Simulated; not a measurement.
# Hf2NbF: from a guess to a relaxed structure, part 2 of 3

Aim: relax a trial structure of Hf2NbF and see where it ends.

DFT PBE, scalar-relativistic, plane waves, PAW.

## Step 3: Rough relaxation on the coarse mesh

input.yaml reads:

```yaml
crystal:
  lattice:
    - [3.54722343, 0.0, 0.0]
    - [-1.77361171, 3.0719856, 0.0]
    - [0.0, 0.0, 5.68917014]
  atoms:
    - { symbol: Hf, position: [0.66666667, 0.33333333, 0.26227063] }
    - { symbol: Hf, position: [0.33333333, 0.66666667, 0.77766496] }
    - { symbol: Nb, position: [0.33333333, 0.66666667, 0.40052351] }
    - { symbol: F, position: [0.0, 0.0, 0.00234087] }
basis:
  ecutwfc: 420
kpoints:
  mp_grid: { grid: [6, 6, 4] }
hamiltonian:
  xc: pbe
scf:
  occupations: { method: gaussian, width: 0.1 }
  lower_state_search: "off"
output:
  forces: true
  stress: true
  eigenvalues: true
relax:
  adjacent_minimum: "off"
  f_tol: 0.04
  max_steps: 70
  cell: { stress_tol: 0.4 }
```

The run is started by

```console
$ dft run input.yaml --threads 1 --pin off --max-ram 2560MiB --backend cpu --events-out ev --progress --plain --runs-dir out
```

The log of the run:

```text
Warning: RAYON_NUM_THREADS=1 ignored (pool sized by the plan → 1); use --threads N
Engine: dft, aarch64-unknown-linux-gnu
Pseudopotentials: kind: paw
Pseudopotential: Hf, paw, valence charge 26, recommended cutoff 420 eV (normal), Hf.paw
Pseudopotential: Nb, paw, valence charge 13, recommended cutoff 420 eV (normal), Nb.paw
Pseudopotential: F, paw, valence charge 7, recommended cutoff 420 eV (normal), F.paw
Functional definition: PBE
  parameter kappa = 0.804
  parameter beta = 0.06672455060314922
  exchange = pbe_x(kappa = kappa, mu = beta*pi^2/3)
  correlation = pbe_c(beta = beta)
Crystal: 4 atoms, lattice volume = 61.995 Å³
Basis set: ecut = 420 eV, 1213 PW (Γ), exchange–correlation on 48×48×80 points (8 copies of the dense FFT grid, shifted against one another)
Bands: 44, of which v1, the nominal top of the filled ones, is band 36 counted from 1 (35 counted from 0)
Symmetry: 6 space group operations
Space group: P3m1 (ITA 156), of the structure as read, at distance tolerance 4.0e-5 Å
k-points: 24 of 144 (time reversal used)
Non-local potential: Hf, projectors of the file, l = 0: 3, l = 1: 2, l = 2: 2, l = 3: 3
Non-local potential: Nb, projectors of the file, l = 0: 3, l = 1: 2, l = 2: 2, l = 3: 1
Non-local potential: F, projectors of the file, l = 0: 2, l = 1: 2, l = 2: 1
PAW form: soft (Blöchl's): semilocal exchange-correlation on the pseudo side does not see the compensation charge
PAW one-centre angular grid: Hf, 590 points (default); XC on 64 Gauss nodes
PAW one-centre angular grid: Nb, 590 points (default); XC on 64 Gauss nodes
PAW one-centre angular grid: F, 110 points (default); XC on 64 Gauss nodes
Initial density: superposition of atomic densities (neutral atoms: chi_scale 0, normalization atom), corrected by the library's trained network
Initial wavefunctions: pseudopotential atomic-orbital guess
Functional: x = pbe(κ = 0.804, μ = 0.2195149727645171), c = pbe(β = 0.06672455060314922)
SCF iter   1: F=—  HF=-36793.675200 eV  |F-HF|=—  |Δ(HF+E_count)|=         —  Δρ=2.20e-2  dr2=5.52e-1  ethr=1.77e-3  ⟨swp⟩=5.9  Hψ=3571  notcnv=0
preconditioner: auto → Kerker (q_TF=auto, 2.797 Å⁻¹)  [metal: Δε(μ)=0.030 eV  Ē_g=18.244 eV  σ=0.100 eV  W_gap=0.17  n_scr=22 (ndim 8)  ℏωp=38.3 eV  f_vac=0.000  D(μ)=3.71/eV (n_scr^D=34)]
SCF iter   2: F=—  HF=-36793.609564 eV  |F-HF|=—  |Δ(HF+E_count)|=   6.56e-2  Δρ=1.19e-2  dr2=1.77e-1  ethr=7.66e-4  ⟨swp⟩=2.0  Hψ=1392  notcnv=0  defer=45
SCF iter   3: F=—  HF=-36793.583529 eV  |F-HF|=—  |Δ(HF+E_count)|=   2.60e-2  Δρ=5.85e-3  dr2=5.46e-2  ethr=2.45e-4  ⟨swp⟩=2.1  Hψ=1388  notcnv=0  defer=45
SCF iter   4: F=—  HF=-36793.573976 eV  |F-HF|=—  |Δ(HF+E_count)|=   9.55e-3  Δρ=2.15e-3  dr2=6.48e-3  ethr=7.58e-5  ⟨swp⟩=2.1  Hψ=1710  notcnv=0  defer=45
SCF iter   5: F=—  HF=-36793.573159 eV  |F-HF|=—  |Δ(HF+E_count)|=   8.17e-4  Δρ=1.26e-3  dr2=1.05e-3  ethr=9.00e-6  ⟨swp⟩=2.0  Hψ=1590  notcnv=0  defer=45
SCF iter   6: F=—  HF=-36793.572659 eV  |F-HF|=—  |Δ(HF+E_count)|=   5.00e-4  Δρ=4.29e-4  dr2=1.46e-4  ethr=1.46e-6  ⟨swp⟩=2.0  Hψ=1590  notcnv=0  defer=45
SCF iter   7: F=—  HF=-36793.572643 eV  |F-HF|=—  |Δ(HF+E_count)|=   1.67e-5  Δρ=1.41e-4  dr2=1.53e-5  ethr=2.03e-7  ⟨swp⟩=2.0  Hψ=1855  notcnv=0  defer=45
SCF iter   8: F=—  HF=-36793.572606 eV  |F-HF|=—  |Δ(HF+E_count)|=   3.64e-5  Δρ=8.24e-5  dr2=6.99e-6  ethr=2.13e-8  ⟨swp⟩=2.0  Hψ=1895  notcnv=0  defer=45
SCF iter   9: F=—  HF=-36793.572605 eV  |F-HF|=—  |Δ(HF+E_count)|=   1.12e-6  Δρ=2.06e-5  dr2=3.41e-7  ethr=9.71e-9  ⟨swp⟩=2.0  Hψ=1641  notcnv=0  defer=45
SCF iter  10: F=—  HF=-36793.572605 eV  |F-HF|=—  |Δ(HF+E_count)|=   3.28e-7  Δρ=1.22e-5  dr2=9.22e-8  ethr=1.39e-10  ⟨swp⟩=10.8  Hψ=4947  notcnv=0
SCF iter  11: F=-36793.572605 eV  HF=-36793.572605 eV  |F-HF|=1.38e-8  |Δ(HF+E_count)|=   6.50e-8  Δρ=6.99e-6  dr2=3.25e-8  ethr=1.28e-10  ⟨swp⟩=4.8  Hψ=3918  notcnv=0
SCF 1 converged in 11 iterations: F = -36793.572605 eV  dr2 = 3.25e-8
relax step   1: F+E_penalty+E_count = -36793.57260462 eV  Δ(F+E_penalty+E_count) = +0.000e0 eV  max|allowed force component| = 5.287e0 eV/Å  Δτ_max = 0.0000 Å  P = +49.642 GPa  Ω = 61.995 Å³  (11 SCF iters, dr2 threshold 1.00e-7 eV, accepted)
[... from here on, the SCF cycles and remarks between the steps are left out ...]
relax step   2: F+E_penalty+E_count = -36797.00848266 eV  Δ(F+E_penalty+E_count) = -3.436e0 eV  max|allowed force component| = 4.682e0 eV/Å  Δτ_max = 0.1410 Å  P = +17.698 GPa  Ω = 71.251 Å³  energy of the carried Pulay correction = -1.760e-2 eV  (11 SCF iters, dr2 threshold 4.00e-7 eV, accepted)
relax step   3: F+E_penalty+E_count = -36799.51388279 eV  Δ(F+E_penalty+E_count) = -2.505e0 eV  max|allowed force component| = 3.108e0 eV/Å  Δτ_max = 0.1861 Å  P = +4.761 GPa  Ω = 76.455 Å³  energy of the carried Pulay correction = -2.646e-2 eV  (11 SCF iters, dr2 threshold 4.00e-7 eV, accepted)
relax step   4: F+E_penalty+E_count = -36800.32517532 eV  Δ(F+E_penalty+E_count) = -8.113e-1 eV  max|allowed force component| = 6.803e-1 eV/Å  Δτ_max = 0.1536 Å  P = -2.347 GPa  Ω = 78.455 Å³  energy of the carried Pulay correction = -2.970e-2 eV  (10 SCF iters, dr2 threshold 4.00e-7 eV, accepted)
relax step   5: F+E_penalty+E_count = -36800.56885606 eV  Δ(F+E_penalty+E_count) = -2.437e-1 eV  max|allowed force component| = 4.678e-1 eV/Å  Δτ_max = 0.0413 Å  P = -4.956 GPa  Ω = 79.236 Å³  energy of the carried Pulay correction = -3.094e-2 eV  (9 SCF iters, dr2 threshold 4.00e-7 eV, accepted)
relax step   6: F+E_penalty+E_count = -36800.79628176 eV  Δ(F+E_penalty+E_count) = -2.274e-1 eV  max|allowed force component| = 6.017e-1 eV/Å  Δτ_max = 0.0473 Å  P = -5.227 GPa  Ω = 77.704 Å³  energy of the carried Pulay correction = -2.850e-2 eV  (9 SCF iters, dr2 threshold 4.00e-7 eV, accepted)
relax step   7: F+E_penalty+E_count = -36800.92268875 eV  Δ(F+E_penalty+E_count) = -1.264e-1 eV  max|allowed force component| = 6.581e-1 eV/Å  Δτ_max = 0.0326 Å  P = -2.343 GPa  Ω = 74.538 Å³  energy of the carried Pulay correction = -2.328e-2 eV  (10 SCF iters, dr2 threshold 4.00e-7 eV, accepted)
relax step   8: F+E_penalty+E_count = -36801.04203657 eV  Δ(F+E_penalty+E_count) = -1.193e-1 eV  max|allowed force component| = 9.225e-1 eV/Å  Δτ_max = 0.0716 Å  P = +2.538 GPa  Ω = 70.761 Å³  energy of the carried Pulay correction = -1.673e-2 eV  (11 SCF iters, dr2 threshold 4.00e-7 eV, accepted)
relax step   9: F+E_penalty+E_count = -36801.11656148 eV  Δ(F+E_penalty+E_count) = -7.452e-2 eV  max|allowed force component| = 7.113e-1 eV/Å  Δτ_max = 0.1701 Å  P = +11.657 GPa  Ω = 65.102 Å³  energy of the carried Pulay correction = -6.192e-3 eV  (11 SCF iters, dr2 threshold 4.00e-7 eV, accepted)
relax step  10: F+E_penalty+E_count = -36801.15890606 eV  Δ(F+E_penalty+E_count) = -4.234e-2 eV  max|allowed force component| = 2.781e-1 eV/Å  Δτ_max = 0.0631 Å  P = -8.527 GPa  Ω = 73.235 Å³  energy of the carried Pulay correction = -2.106e-2 eV  (10 SCF iters, dr2 threshold 4.00e-7 eV, accepted)
relax step  11: F+E_penalty+E_count = -36801.27898959 eV  Δ(F+E_penalty+E_count) = -1.201e-1 eV  max|allowed force component| = 6.689e-2 eV/Å  Δτ_max = 0.0166 Å  P = -0.107 GPa  Ω = 70.234 Å³  energy of the carried Pulay correction = -1.578e-2 eV  (10 SCF iters, dr2 threshold 4.00e-7 eV, accepted)
relax step  12: F+E_penalty+E_count = -36801.28746583 eV  Δ(F+E_penalty+E_count) = -8.476e-3 eV  max|allowed force component| = 5.294e-2 eV/Å  Δτ_max = 0.0106 Å  P = +0.515 GPa  Ω = 69.410 Å³  energy of the carried Pulay correction = -1.429e-2 eV  (9 SCF iters, dr2 threshold 4.00e-7 eV, accepted)
relax step  13: F+E_penalty+E_count = -36801.28802211 eV  Δ(F+E_penalty+E_count) = -5.563e-4 eV  max|allowed force component| = 3.073e-2 eV/Å  Δτ_max = 0.0048 Å  P = +0.062 GPa  Ω = 69.709 Å³  energy of the carried Pulay correction = -1.484e-2 eV  (7 SCF iters, dr2 threshold 4.00e-7 eV, accepted)
relax step  14: F+E_penalty+E_count = -36801.71165391 eV  Δ(F+E_penalty+E_count) = -4.236e-1 eV  max|allowed force component| = 3.859e-2 eV/Å  Δτ_max = 0.0000 Å  P = +6.017 GPa  Ω = 69.709 Å³  stress off target by 1.54e1 GPa  SCF on the basis re-selected at this cell (its energy is not comparable with the rows above)  (9 SCF iters)
relax step  15: F+E_penalty+E_count = -36801.92662174 eV  Δ(F+E_penalty+E_count) = -2.150e-1 eV  max|allowed force component| = 1.076e-1 eV/Å  Δτ_max = 0.0178 Å  P = +2.391 GPa  Ω = 71.597 Å³  energy of the carried Pulay correction = -2.698e-3 eV  (9 SCF iters, dr2 threshold 4.00e-7 eV, accepted)
relax step  16: F+E_penalty+E_count = -36802.09529999 eV  Δ(F+E_penalty+E_count) = -1.687e-1 eV  max|allowed force component| = 3.459e-1 eV/Å  Δτ_max = 0.0199 Å  P = +0.908 GPa  Ω = 71.988 Å³  energy of the carried Pulay correction = -3.358e-3 eV  (9 SCF iters, dr2 threshold 4.00e-7 eV, accepted)
relax step  17: F+E_penalty+E_count = -36802.24707379 eV  Δ(F+E_penalty+E_count) = -1.518e-1 eV  max|allowed force component| = 4.360e-1 eV/Å  Δτ_max = 0.0505 Å  P = +0.746 GPa  Ω = 71.802 Å³  energy of the carried Pulay correction = -3.081e-3 eV  (10 SCF iters, dr2 threshold 4.00e-7 eV, accepted)
relax step  18: F+E_penalty+E_count = -36802.39585229 eV  Δ(F+E_penalty+E_count) = -1.488e-1 eV  max|allowed force component| = 2.413e-1 eV/Å  Δτ_max = 0.0810 Å  P = +1.698 GPa  Ω = 71.384 Å³  energy of the carried Pulay correction = -2.449e-3 eV  (10 SCF iters, dr2 threshold 4.00e-7 eV, accepted)
relax step  19: F+E_penalty+E_count = -36802.49111077 eV  Δ(F+E_penalty+E_count) = -9.526e-2 eV  max|allowed force component| = 3.357e-1 eV/Å  Δτ_max = 0.0613 Å  P = +0.145 GPa  Ω = 72.892 Å³  energy of the carried Pulay correction = -5.013e-3 eV  (11 SCF iters, dr2 threshold 4.00e-7 eV, accepted)
relax step  20: F+E_penalty+E_count = -36802.54343578 eV  Δ(F+E_penalty+E_count) = -5.233e-2 eV  max|allowed force component| = 5.789e-1 eV/Å  Δτ_max = 0.1421 Å  P = +3.529 GPa  Ω = 73.889 Å³  energy of the carried Pulay correction = -6.968e-3 eV  (11 SCF iters, dr2 threshold 4.00e-7 eV, accepted)
relax step  21: F+E_penalty+E_count = -36802.55345649 eV  Δ(F+E_penalty+E_count) = -1.002e-2 eV  max|allowed force component| = 4.719e-1 eV/Å  Δτ_max = 0.0374 Å  P = -1.183 GPa  Ω = 76.681 Å³  energy of the carried Pulay correction = -1.362e-2 eV  (10 SCF iters, dr2 threshold 4.00e-7 eV, accepted)
relax step  22: F+E_penalty+E_count = -36802.57058435 eV  Δ(F+E_penalty+E_count) = -1.713e-2 eV  max|allowed force component| = 7.449e-2 eV/Å  Δτ_max = 0.0276 Å  P = +0.079 GPa  Ω = 75.579 Å³  energy of the carried Pulay correction = -1.076e-2 eV  (9 SCF iters, dr2 threshold 4.00e-7 eV, accepted)
relax step  23: F+E_penalty+E_count = -36802.57130376 eV  Δ(F+E_penalty+E_count) = -7.194e-4 eV  max|allowed force component| = 2.103e-2 eV/Å  Δτ_max = 0.0037 Å  P = -0.057 GPa  Ω = 75.562 Å³  energy of the carried Pulay correction = -1.072e-2 eV  (7 SCF iters, dr2 threshold 4.00e-7 eV, accepted)
relax step  24: F+E_penalty+E_count = -36802.74817417 eV  Δ(F+E_penalty+E_count) = -1.769e-1 eV  max|allowed force component| = 2.829e-2 eV/Å  Δτ_max = 0.0000 Å  P = +2.340 GPa  Ω = 75.562 Å³  stress off target by 6.24e0 GPa  SCF on the basis re-selected at this cell (its energy is not comparable with the rows above)  (9 SCF iters)
relax step  25: F+E_penalty+E_count = -36802.81971840 eV  Δ(F+E_penalty+E_count) = -7.154e-2 eV  max|allowed force component| = 1.901e-1 eV/Å  Δτ_max = 0.0438 Å  P = +0.832 GPa  Ω = 77.786 Å³  energy of the carried Pulay correction = -3.079e-3 eV  (9 SCF iters, dr2 threshold 4.00e-7 eV, accepted)
relax step  26: F+E_penalty+E_count = -36802.86214896 eV  Δ(F+E_penalty+E_count) = -4.243e-2 eV  max|allowed force component| = 1.678e-1 eV/Å  Δτ_max = 0.0510 Å  P = +1.329 GPa  Ω = 79.037 Å³  energy of the carried Pulay correction = -5.145e-3 eV  (8 SCF iters, dr2 threshold 4.00e-7 eV, accepted)
relax step  27: F+E_penalty+E_count = -36802.87959060 eV  Δ(F+E_penalty+E_count) = -1.744e-2 eV  max|allowed force component| = 4.885e-2 eV/Å  Δτ_max = 0.0452 Å  P = +0.108 GPa  Ω = 81.391 Å³  energy of the carried Pulay correction = -9.834e-3 eV  (9 SCF iters, dr2 threshold 4.00e-7 eV, accepted)
relax step  28: F+E_penalty+E_count = -36802.88020114 eV  Δ(F+E_penalty+E_count) = -6.105e-4 eV  max|allowed force component| = 2.188e-2 eV/Å  Δτ_max = 0.0244 Å  P = +0.038 GPa  Ω = 82.286 Å³  energy of the carried Pulay correction = -1.191e-2 eV  (9 SCF iters, dr2 threshold 1.49e-7 eV, accepted)
relax step  29: F+E_penalty+E_count = -36802.90612489 eV  Δ(F+E_penalty+E_count) = -2.592e-2 eV  max|allowed force component| = 2.331e-2 eV/Å  Δτ_max = 0.0000 Å  P = +0.292 GPa  Ω = 82.286 Å³  stress off target by 7.71e-1 GPa  SCF on the basis re-selected at this cell (its energy is not comparable with the rows above)  (7 SCF iters)
relax step  30: F+E_penalty+E_count = -36802.91100104 eV  Δ(F+E_penalty+E_count) = -4.876e-3 eV  max|allowed force component| = 9.116e-3 eV/Å  Δτ_max = 0.0379 Å  P = +0.095 GPa  Ω = 83.909 Å³  energy of the carried Pulay correction = -1.963e-3 eV  (9 SCF iters, dr2 threshold 4.00e-7 eV, accepted)
relax step  31: F+E_penalty+E_count = -36802.91135925 eV  Δ(F+E_penalty+E_count) = -3.582e-4 eV  max|allowed force component| = 3.469e-2 eV/Å  Δτ_max = 0.0316 Å  P = +0.140 GPa  Ω = 85.205 Å³  energy of the carried Pulay correction = -3.769e-3 eV  (11 SCF iters, accepted)
relax step  32: F+E_penalty+E_count = -36802.91049365 eV  Δ(F+E_penalty+E_count) = +8.656e-4 eV  max|allowed force component| = 3.078e-2 eV/Å  Δτ_max = 0.0139 Å  P = -0.081 GPa  Ω = 85.946 Å³  energy of the carried Pulay correction = -4.907e-3 eV  (11 SCF iters, accepted)
relax step  33: F+E_penalty+E_count = -36802.91704498 eV  Δ(F+E_penalty+E_count) = -6.551e-3 eV  max|allowed force component| = 3.216e-2 eV/Å  Δτ_max = 0.0000 Å  P = -0.037 GPa  Ω = 85.946 Å³  stress off target by 1.10e-1 GPa  SCF on the basis re-selected at this cell (its energy is not comparable with the rows above)  (7 SCF iters)
basis re-selected at this cell: Δ(F+E_penalty+E_count) = -6.551e-3 eV, ΔP = +0.044 GPa vs the last step (what re-selecting the basis moved, of the pressure what is left beyond the Pulay correction that the steps carried, after the strain that the cell walked since its last selection, with what the two solves' SCF thresholds leave and, on support functions, any second-order correction that the steps lacked; it is no measure of the basis error at this ecutwfc). This SCF's stress stands 1.10e-1 GPa from its target on what of the cell is left free (relax.cell.stress_tol is 4.00e-1 GPa) and its largest allowed force component is 3.22e-2 eV/Å (relax.f_tol is 4.00e-2 eV/Å): within both
SCF converged after 7 iterations
Free energy (F): -36802.917045 eV
Harris-Foulkes:  -36802.917045 eV  (|F-HF|=2.18e-10)
Internal energy: -36802.903260 eV  (E = F + TS)
E sigma→0 (E₀):  -36802.910153 eV
Entropy (-TS):   -0.013785 eV (-3.446 meV/atom)
Fermi energy:    14.340610 eV
--- Per-component energies (eV) ---
  E_band       = -340.756145
  E_kinetic    = 1449.206414
  E_local      = -16112.694415  (includes V_loc(G=0)·N_el)
  E_nonlocal   = -2294.933332
  E_hartree    = 7396.699343
  E_xc         = -854.398360
  E_vxc        = -846.073744  (∫ρ·V_xc dr)
  E_paw        = -17129.445813  (= ΣΔE_a)
  E_vpaw       = 2670.339024  (= ΣTr[D̂ρ^β])
  E_aug_tail   = 0.002052  (compensation charges beyond the density's cutoff)
  E_ewald      = -9257.339151
  E_smearing   = -0.013785  (= −TS)
  E_closure    = -0.000000  (closes the sum)
  Σ components = -36802.917045   (vs F -36802.917045, Δ=0.00e0)
--- Forces (eV/Å), atoms counted from 1 ---
  atom   1  Hf     0.00000000    -0.00000000    -0.03215363
  atom   2  Hf     0.00000000     0.00000000    -0.00283809
  atom   3  Nb    -0.00000000     0.00000000     0.00853670
  atom   4  F     -0.00000000     0.00000000     0.02648350
  max |Σ_I F_I| component: 2.85e-5 eV/Å
--- Stress (GPa, compression-positive) ---
       -0.110028       0.000000       0.000000
        0.000000      -0.110028      -0.000000
        0.000000      -0.000000       0.109254
  P = ⅓ Tr σ = -0.0369 GPa (-0.369 kbar)
--- Band table (eV; the first three rows and the last of 24) ---
  k-point 0: bands = ["-48.0439", "-47.7388", "-40.3910", "-17.1861", "-16.7773", "-16.3321", "-16.3321", "-16.1295", "-16.0513", "-16.0513", "-15.9433", "-15.9433", "-11.4024", "2.0069", "2.0289", "2.0289", "2.0458", "2.0843", "2.0843", "2.1371", "2.2799", "2.2916", "2.3131", "2.3131", "2.3280", "2.3280", "2.4044", "6.0841", "7.3342", "7.3342", "8.3523", "9.9151", "11.1924", "13.2639", "14.3927", "14.6879", "14.6879", "15.0632", "15.5609", "15.5609", "15.9980", "15.9980", "16.8046", "16.8046"]
[... 3 lines left out ...]
--- Relaxed structure (29 steps of the walk, 29 accepted, 4 SCFs on fresh bases) ---
  F+E_penalty+E_count = -36802.91704498 eV   max|allowed force component| = 3.216e-2 eV/Å   (the final SCF, on the basis selected at the relaxed cell)
  cell:  # Å, volume = 85.9465 Å³
    - [3.0629943047631696, -2.492682865127916e-9, 1.643494007846322e-16]
    - [-1.531497150222858, 2.6526308808183017, -8.217470050814567e-17]
    - [2.6358974065805846e-16, -4.290217049432757e-25, 10.57803922612274]
  atoms:
    - { symbol: Hf, position: [0.6666666666666665, 0.33333333333333337, 0.2157278346396586] }
    - { symbol: Hf, position: [0.3333333333333332, 0.6666666666666669, 0.7010395392829486] }
    - { symbol: Nb, position: [0.3333333333333332, 0.6666666666666669, 0.4433641183259452] }
    - { symbol: F, position: [-7.500872798161332e-17, 5.319818651993031e-17, 0.0826684777514476] }
```

It took 5.4 min on 1 thread of Arm Neoverse V1, shared host; peak memory 0.39 GiB.

Relaxation path:

```csv
step,E - E(step 1) (eV/cell),largest force component (eV/Å),pressure (GPa),volume (Å³)
1,0.0000,5.2872,49.64,61.99
2,-3.4359,4.6822,17.70,71.25
3,-5.9413,3.1079,4.76,76.45
4,-6.7526,0.6803,-2.35,78.45
5,-6.9963,0.4678,-4.96,79.24
6,-7.2237,0.6017,-5.23,77.70
7,-7.3501,0.6581,-2.34,74.54
8,-7.4694,0.9225,2.54,70.76
9,-7.5440,0.7113,11.66,65.10
10,-7.5863,0.2781,-8.53,73.24
11,-7.7064,0.0669,-0.11,70.23
12,-7.7149,0.0529,0.51,69.41
13,-7.7154,0.0307,0.06,69.71
14,-8.1390,0.0386,6.02,69.71
15,-8.3540,0.1076,2.39,71.60
16,-8.5227,0.3459,0.91,71.99
17,-8.6745,0.4360,0.75,71.80
18,-8.8232,0.2413,1.70,71.38
19,-8.9185,0.3357,0.15,72.89
20,-8.9708,0.5789,3.53,73.89
21,-8.9809,0.4719,-1.18,76.68
22,-8.9980,0.0745,0.08,75.58
23,-8.9987,0.0210,-0.06,75.56
24,-9.1756,0.0283,2.34,75.56
25,-9.2471,0.1901,0.83,77.79
26,-9.2895,0.1678,1.33,79.04
27,-9.3070,0.0488,0.11,81.39
28,-9.3076,0.0219,0.04,82.29
29,-9.3335,0.0233,0.29,82.29
30,-9.3384,0.0091,0.10,83.91
31,-9.3388,0.0347,0.14,85.21
32,-9.3379,0.0308,-0.08,85.95
33,-9.3444,0.0322,-0.04,85.95
```

Step 1 is the start. Steps 14, 24, 29, 33 each repeat the geometry before them on a plane-wave basis chosen anew, so the energy can jump there without any move. The walk judges its steps with a correction for the finite basis (Pulay term) that this column leaves out, so accepted steps can climb here and lower ones be refused.

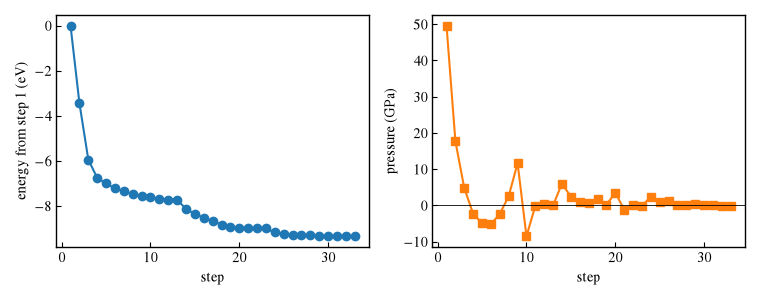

Energy and pressure along the relaxation.

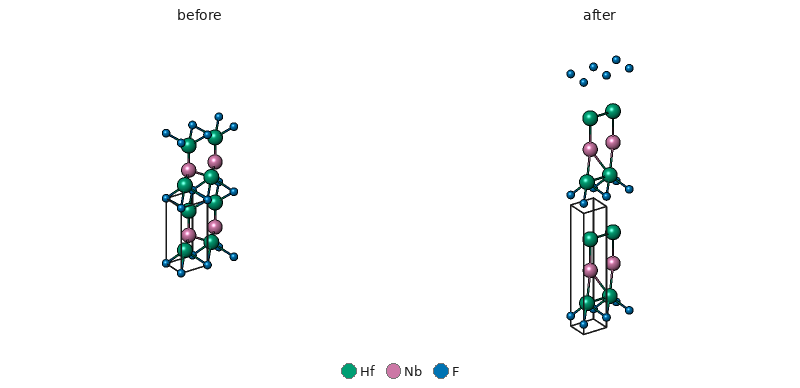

Before and after, at one scale.

|  | before | after | change |
| --- | --- | --- | --- |
| a (Å) | 3.547 | 3.063 | -13.7 % |
| b (Å) | 3.547 | 3.063 | -13.7 % |
| c (Å) | 5.689 | 10.578 | +85.9 % |
| volume (Å³/atom) | 15.50 | 21.49 | +38.6 % |
| shortest distance (Å) | 2.146 | 2.260 | +5.3 % |
| space group (0.01 Å) | P3m1 | P3m1 | same |

The end holds layers, chains or molecules that no bond joins, and this functional has no dispersion term, so the space between them comes out too large.

Forces and stress were held to the start's 6 operations: a distortion of lower symmetry was not tested.

(Part 2 of 3 ends here.)
